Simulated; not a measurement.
**Geometry relaxation, with input and output: TaN (part 1 of 2)**

The run: geometry relaxation of TaN (P-6m2, 2 atoms in the cell). Method and program: DFT, RPBE, plane waves, PAW, no spin polarisation.

The structure derives from an entry of the Crystallography Open Database.

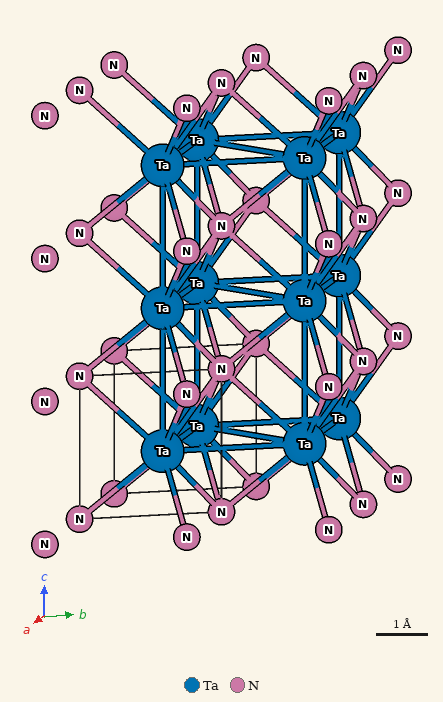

Figure 1. The structure as given in the input (ball-and-stick view of the cell of the calculation, repeated 2 × 2 × 3, seen slightly off an axis).

## Input file
```yaml
crystal:
  lattice:
    - [2.9065292372, 0.0, 0.0]
    - [-1.4532646186, 2.5171281563, 0.0]
    - [0.0, 0.0, 2.8516193968]
  atoms:
    - { symbol: Ta, position: [0.3333333333, 0.6666666667, 0.5] }
    - { symbol: "N", position: [0.0, 0.0, 0.0] }
basis:
  ecutwfc: "800 eV"
kpoints:
  mp_grid: { grid: [18, 18, 14] }
hamiltonian:
  xc: rpbe
scf:
  occupations: { method: fermi_dirac, width: 0.15 }
output:
  forces: true
  eigenvalues: true
  stress: true
relax:
  adjacent_minimum: "off"
  f_tol: 0.001
  max_steps: 60
  cell: { stress_tol: 0.01 }
```

Launch command:
```bash
dft run input.yaml --threads 1 --pin off --max-ram 3072MiB --backend cpu --events-out ev --progress --plain --runs-dir out
```

## What the program printed
```
Engine: dft, x86_64-unknown-linux-gnu
Pseudopotentials: kind: paw
Pseudopotential: Ta, paw, valence charge 13, recommended cutoff 420 eV (normal), Ta.paw
Pseudopotential: N, paw, valence charge 5, recommended cutoff 420 eV (normal), N.paw
Functional definition: RPBE
  parameter kappa = 0.804
  parameter beta = 0.06672455060314922
  exchange = rpbe_x(kappa = kappa, mu = beta*pi^2/3)
  correlation = pbe_c(beta = beta)
Crystal: 2 atoms, lattice volume = 20.863 Å³
Basis set: ecut = 800 eV, 1081 PW (Γ), exchange–correlation on 54×54×54 points (8 copies of the dense FFT grid, shifted against one another)
Bands: 13, of which v1, the nominal top of the filled ones, is band 9 counted from 1 (8 counted from 0)
Symmetry: 12 space group operations
Space group: P-6m2 (ITA 187), of the structure as read, at distance tolerance 2.8e-5 Å
k-points: 296 of 4536 (time reversal used)
Non-local potential: Ta, projectors of the file, l = 0: 3, l = 1: 2, l = 2: 2, l = 3: 1
Non-local potential: N, projectors of the file, l = 0: 2, l = 1: 2, l = 2: 1
PAW form: soft (Blöchl's): semilocal exchange-correlation on the pseudo side does not see the compensation charge
PAW frozen core: Ta, regenerated for the run's functional, and the local potential with it (the file was generated under x = pbe(κ = 0.804, μ = 0.2195149727645171), c = pbe(β = 0.06672455060314922))
PAW frozen core: N, regenerated for the run's functional, and the local potential with it (the file was generated under x = pbe(κ = 0.804, μ = 0.2195149727645171), c = pbe(β = 0.06672455060314922))
PAW one-centre angular grid: Ta, 590 points (default); XC on 64 Gauss nodes
PAW one-centre angular grid: N, 110 points (default); XC on 64 Gauss nodes
Initial density: superposition of atomic densities (neutral atoms: chi_scale 0, normalization atom), corrected by the library's trained network
Initial wavefunctions: pseudopotential atomic-orbital guess
Functional: x = rpbe, c = pbe(β = 0.06672455060314922)
SCF iter   1: F=—  HF=-10332.393706 eV  |F-HF|=—  |Δ(HF+E_count)|=         —  Δρ=9.39e-3  dr2=9.29e-3  ethr=1.77e-3  ⟨swp⟩=5.4  Hψ=19083  notcnv=0
preconditioner: auto → none  [metal: Δε(μ)=0.032 eV  Ē_g=11.373 eV  σ=0.150 eV  W_gap=0.05  n_scr=8 (ndim 8)  ℏωp=25.7 eV  f_vac=0.000  D(μ)=0.10/eV (n_scr^D=0)  sad-step TF]
SCF iter   2: F=—  HF=-10332.395720 eV  |F-HF|=—  |Δ(HF+E_count)|=   2.01e-3  Δρ=5.74e-3  dr2=4.27e-3  ethr=5.16e-5  ⟨swp⟩=1.9  Hψ=6910  notcnv=0
SCF iter   3: F=—  HF=-10332.396037 eV  |F-HF|=—  |Δ(HF+E_count)|=   3.17e-4  Δρ=8.48e-4  dr2=6.13e-5  ethr=2.37e-5  ⟨swp⟩=2.5  Hψ=5751  notcnv=0
SCF iter   4: F=—  HF=-10332.396018 eV  |F-HF|=—  |Δ(HF+E_count)|=   1.93e-5  Δρ=1.48e-4  dr2=2.24e-6  ethr=3.41e-7  ⟨swp⟩=2.0  Hψ=6429  notcnv=0
SCF iter   5: F=—  HF=-10332.396018 eV  |F-HF|=—  |Δ(HF+E_count)|=   1.07e-7  Δρ=2.37e-5  dr2=1.00e-7  ethr=1.25e-8  ⟨swp⟩=2.3  Hψ=5381  notcnv=0
SCF iter   6: F=-10332.396018 eV  HF=-10332.396018 eV  |F-HF|=2.33e-10  |Δ(HF+E_count)|=   5.16e-9  Δρ=4.64e-6  dr2=2.22e-9  ethr=5.56e-10  ⟨swp⟩=5.0  Hψ=15314  notcnv=0
SCF 1 converged in 6 iterations: F = -10332.396018 eV  dr2 = 2.22e-9
  greatest PAW one-centre occupation: 0.999 electrons in one spin orbital (limit 2), on the Ta atom at site 0 (counted from 0), in its partial waves of l = 0
relax step   1: F+E_penalty+E_count = -10332.39601779 eV  Δ(F+E_penalty+E_count) = +0.000e0 eV  max|allowed force component| = 1.110e-16 eV/Å  Δτ_max = 0.0000 Å  P = +22.080 GPa  Ω = 20.863 Å³  (6 SCF iters, dr2 threshold 1.00e-7 eV, accepted)
Crystal: 2 atoms, lattice volume = 22.761 Å³
Basis set: ecut = 800 eV, 1171 PW (Γ), exchange–correlation on 54×54×54 points (8 copies of the dense FFT grid, shifted against one another)
Initial density: handed on by an earlier stage of this run
Initial wavefunctions: those handed on with the density
iter 1 solved again at ethr=1.36e-4 eV; its pass at ethr=3.10e-3 eV (dr2=2.44e-2 eV) is discarded
SCF iter   1: F=—  HF=-10332.461963 eV  |F-HF|=—  |Δ(HF+E_count)|=         —  Δρ=1.10e-2  dr2=2.44e-2  ethr=1.36e-4  ⟨swp⟩=1.0  Hψ=27285  notcnv=0
preconditioner: auto → none  [metal: Δε(μ)=0.073 eV  Ē_g=10.590 eV  σ=0.150 eV  W_gap=0.12  n_scr=8 (ndim 8)  ℏωp=24.6 eV  f_vac=0.000  D(μ)=0.11/eV (n_scr^D=0)]
SCF iter   2: F=—  HF=-10332.457112 eV  |F-HF|=—  |Δ(HF+E_count)|=   4.85e-3  Δρ=3.32e-3  dr2=2.22e-3  ethr=1.36e-4  ⟨swp⟩=2.4  Hψ=5187  notcnv=0
SCF iter   3: F=—  HF=-10332.457192 eV  |F-HF|=—  |Δ(HF+E_count)|=   7.96e-5  Δρ=7.15e-4  dr2=6.73e-5  ethr=1.23e-5  ⟨swp⟩=2.1  Hψ=4937  notcnv=0
SCF iter   4: F=—  HF=-10332.457223 eV  |F-HF|=—  |Δ(HF+E_count)|=   3.13e-5  Δρ=7.41e-5  dr2=9.31e-7  ethr=3.74e-7  ⟨swp⟩=2.3  Hψ=5414  notcnv=0
iter 5 did not close the SCF: its close was put off for the readings that it lacked (scf_convergence_deferred on its scf_iter line)
SCF iter   5: F=-10332.457223 eV  HF=-10332.457223 eV  |F-HF|=1.77e-9  |Δ(HF+E_count)|=   1.17e-7  Δρ=1.41e-5  dr2=2.81e-8  ethr=5.17e-9  ⟨swp⟩=2.4  Hψ=6291  notcnv=0
SCF iter   6: F=-10332.457223 eV  HF=-10332.457223 eV  |F-HF|=3.71e-10  |Δ(HF+E_count)|=   1.03e-8  Δρ=2.36e-6  dr2=8.49e-10  ethr=1.56e-10  ⟨swp⟩=2.3  Hψ=13881  notcnv=0
SCF 2 converged in 6 iterations: F = -10332.457223 eV  dr2 = 8.49e-10
relax step   2: F+E_penalty+E_count = -10332.45722303 eV  Δ(F+E_penalty+E_count) = -6.121e-2 eV  max|allowed force component| = 9.252e-17 eV/Å  Δτ_max = 0.0000 Å  P = -7.839 GPa  Ω = 22.761 Å³  energy of the carried Pulay correction = -5.814e-5 eV  (6 SCF iters, dr2 threshold 2.00e-7 eV, accepted)
Crystal: 2 atoms, lattice volume = 22.247 Å³
Basis set: ecut = 800 eV, 1165 PW (Γ), exchange–correlation on 54×54×54 points (8 copies of the dense FFT grid, shifted against one another)
iter 1 solved again at ethr=2.39e-5 eV; its pass at ethr=3.10e-3 eV (dr2=4.29e-3 eV) is discarded
SCF iter   1: F=—  HF=-10332.477135 eV  |F-HF|=—  |Δ(HF+E_count)|=         —  Δρ=4.59e-3  dr2=4.36e-3  ethr=2.39e-5  ⟨swp⟩=1.0  Hψ=25871  notcnv=0
preconditioner: auto → none  [metal: Δε(μ)=0.041 eV  Ē_g=10.779 eV  σ=0.150 eV  W_gap=0.07  n_scr=8 (ndim 8)  ℏωp=24.9 eV  f_vac=0.000  D(μ)=0.10/eV (n_scr^D=0)]
SCF iter   2: F=—  HF=-10332.475798 eV  |F-HF|=—  |Δ(HF+E_count)|=   1.34e-3  Δρ=1.55e-3  dr2=3.54e-4  ethr=2.39e-5  ⟨swp⟩=2.4  Hψ=5259  notcnv=0
SCF iter   3: F=—  HF=-10332.475775 eV  |F-HF|=—  |Δ(HF+E_count)|=   2.24e-5  Δρ=3.21e-4  dr2=8.07e-6  ethr=1.97e-6  ⟨swp⟩=2.5  Hψ=5819  notcnv=0
SCF iter   4: F=—  HF=-10332.475756 eV  |F-HF|=—  |Δ(HF+E_count)|=   1.87e-5  Δρ=1.82e-5  dr2=2.66e-8  ethr=4.48e-8  ⟨swp⟩=2.3  Hψ=5526  notcnv=0
iter 5 did not close the SCF: its close was put off for the readings that it lacked (scf_convergence_deferred on its scf_iter line)
SCF iter   5: F=-10332.475757 eV  HF=-10332.475757 eV  |F-HF|=4.91e-11  |Δ(HF+E_count)|=   3.54e-8  Δρ=2.56e-6  dr2=9.96e-10  ethr=1.48e-10  ⟨swp⟩=2.0  Hψ=6529  notcnv=0
SCF iter   6: F=-10332.475757 eV  HF=-10332.475757 eV  |F-HF|=1.46e-11  |Δ(HF+E_count)|=  2.87e-10  Δρ=5.08e-7  dr2=2.61e-11  ethr=5.53e-12  ⟨swp⟩=1.1  Hψ=10474  notcnv=0
SCF 3 converged in 6 iterations: F = -10332.475757 eV  dr2 = 2.61e-11
relax step   3: F+E_penalty+E_count = -10332.47575653 eV  Δ(F+E_penalty+E_count) = -1.853e-2 eV  max|allowed force component| = 3.701e-17 eV/Å  Δτ_max = 0.0000 Å  P = -1.642 GPa  Ω = 22.247 Å³  energy of the carried Pulay correction = -4.340e-5 eV  (6 SCF iters, dr2 threshold 2.00e-7 eV, accepted)
Crystal: 2 atoms, lattice volume = 22.134 Å³
iter 1 solved again at ethr=3.32e-6 eV; its pass at ethr=3.10e-3 eV (dr2=5.98e-4 eV) is discarded
SCF iter   1: F=—  HF=-10332.480491 eV  |F-HF|=—  |Δ(HF+E_count)|=         —  Δρ=1.83e-3  dr2=6.83e-4  ethr=3.32e-6  ⟨swp⟩=1.8  Hψ=24213  notcnv=0
preconditioner: auto → none  [metal: Δε(μ)=0.066 eV  Ē_g=10.843 eV  σ=0.150 eV  W_gap=0.11  n_scr=8 (ndim 8)  ℏωp=25.0 eV  f_vac=0.000  D(μ)=0.10/eV (n_scr^D=0)]
SCF iter   2: F=—  HF=-10332.480272 eV  |F-HF|=—  |Δ(HF+E_count)|=   2.19e-4  Δρ=6.03e-4  dr2=5.03e-5  ethr=3.32e-6  ⟨swp⟩=2.7  Hψ=5822  notcnv=0
SCF iter   3: F=—  HF=-10332.480250 eV  |F-HF|=—  |Δ(HF+E_count)|=   2.21e-5  Δρ=1.26e-4  dr2=1.04e-6  ethr=2.80e-7  ⟨swp⟩=2.3  Hψ=5235  notcnv=0
iter 4 did not close the SCF: its close was put off for the readings that it lacked (scf_convergence_deferred on its scf_iter line)
SCF iter   4: F=-10332.480251 eV  HF=-10332.480251 eV  |F-HF|=6.19e-9  |Δ(HF+E_count)|=   1.17e-6  Δρ=1.10e-5  dr2=1.10e-8  ethr=5.80e-9  ⟨swp⟩=2.3  Hψ=5820  notcnv=0
iter 5 did not close the SCF: its close was put off for the readings that it lacked (scf_convergence_deferred on its scf_iter line)
SCF iter   5: F=-10332.480251 eV  HF=-10332.480251 eV  |F-HF|=4.00e-11  |Δ(HF+E_count)|=   9.41e-9  Δρ=1.40e-6  dr2=2.19e-10  ethr=6.13e-11  ⟨swp⟩=2.0  Hψ=6159  notcnv=0
SCF iter   6: F=-10332.480251 eV  HF=-10332.480251 eV  |F-HF|=1.82e-12  |Δ(HF+E_count)|=  1.18e-10  Δρ=1.84e-7  dr2=3.35e-12  ethr=1.22e-12  ⟨swp⟩=1.0  Hψ=10952  notcnv=0
SCF 4 converged in 6 iterations: F = -10332.480251 eV  dr2 = 3.35e-12
relax step   4: F+E_penalty+E_count = -10332.48025100 eV  Δ(F+E_penalty+E_count) = -4.494e-3 eV  max|allowed force component| = 1.850e-16 eV/Å  Δτ_max = 0.0000 Å  P = +0.245 GPa  Ω = 22.134 Å³  energy of the carried Pulay correction = -3.973e-5 eV  (6 SCF iters, dr2 threshold 2.00e-7 eV, accepted)
Crystal: 2 atoms, lattice volume = 22.150 Å³
iter 1 solved again at ethr=1.09e-8 eV; its pass at ethr=3.10e-3 eV (dr2=1.97e-6 eV) is discarded
SCF iter   1: F=—  HF=-10332.480282 eV  |F-HF|=—  |Δ(HF+E_count)|=         —  Δρ=9.33e-5  dr2=1.68e-6  ethr=1.09e-8  ⟨swp⟩=2.0  Hψ=23495  notcnv=0
preconditioner: auto → none  [metal: Δε(μ)=0.064 eV  Ē_g=10.836 eV  σ=0.150 eV  W_gap=0.11  n_scr=8 (ndim 8)  ℏωp=24.9 eV  f_vac=0.000  D(μ)=0.10/eV (n_scr^D=0)]
iter 2 did not close the SCF: its close was put off for the readings that it lacked (scf_convergence_deferred on its scf_iter line)
SCF iter   2: F=-10332.480264 eV  HF=-10332.480264 eV  |F-HF|=4.55e-8  |Δ(HF+E_count)|=   1.76e-5  Δρ=2.81e-5  dr2=1.45e-7  ethr=9.34e-9  ⟨swp⟩=2.2  Hψ=5144  notcnv=0
iter 3 did not close the SCF: its close was put off for the readings that it lacked (scf_convergence_deferred on its scf_iter line)
SCF iter   3: F=-10332.480264 eV  HF=-10332.480264 eV  |F-HF|=2.14e-9  |Δ(HF+E_count)|=   1.35e-9  Δρ=6.24e-6  dr2=4.89e-9  ethr=8.03e-10  ⟨swp⟩=2.0  Hψ=4906  notcnv=0
iter 4 did not close the SCF: its close was put off for the readings that it lacked (scf_convergence_deferred on its scf_iter line)
SCF iter   4: F=-10332.480264 eV  HF=-10332.480264 eV  |F-HF|=6.73e-11  |Δ(HF+E_count)|=   3.01e-9  Δρ=8.25e-7  dr2=1.22e-10  ethr=2.71e-11  ⟨swp⟩=2.0  Hψ=5291  notcnv=0
iter 5 did not close the SCF: its close was put off for the readings that it lacked (scf_convergence_deferred on its scf_iter line)
SCF iter   5: F=-10332.480264 eV  HF=-10332.480264 eV  |F-HF|=0.00e0  |Δ(HF+E_count)|=  2.36e-11  Δρ=1.73e-7  dr2=4.94e-12  ethr=1.00e-12  ⟨swp⟩=2.6  Hψ=5955  notcnv=0
SCF iter   6: F=-10332.480264 eV  HF=-10332.480264 eV  |F-HF|=0.00e0  |Δ(HF+E_count)|=  3.64e-12  Δρ=1.59e-8  dr2=2.87e-14  ethr=1.00e-12  ⟨swp⟩=1.0  Hψ=8880  notcnv=0
SCF 5 converged in 6 iterations: F = -10332.480264 eV  dr2 = 2.87e-14
relax step   5: F+E_penalty+E_count = -10332.48026431 eV  Δ(F+E_penalty+E_count) = -1.331e-5 eV  max|allowed force component| = 1.295e-16 eV/Å  Δτ_max = 0.0000 Å  P = +0.003 GPa  Ω = 22.150 Å³  energy of the carried Pulay correction = -4.023e-5 eV  (6 SCF iters, dr2 threshold 2.00e-7 eV, accepted)
Basis set: ecut = 800 eV, 1165 PW (Γ), exchange–correlation on 60×60×54 points (8 copies of the dense FFT grid, shifted against one another)
Initial wavefunctions: pseudopotential atomic-orbital guess (no wavefunctions were taken with the density)
iter 1 solved again at ethr=1.10e-7 eV; its pass at ethr=3.10e-3 eV (dr2=1.98e-5 eV) is discarded
```

A run of the calculation behind this (2 atoms in its input) took 43 s (wall time) on one thread of AMD EPYC 9R45 (Zen 5), with a peak memory of 0.61 GiB. The host was shared with other jobs. The program was a development build.
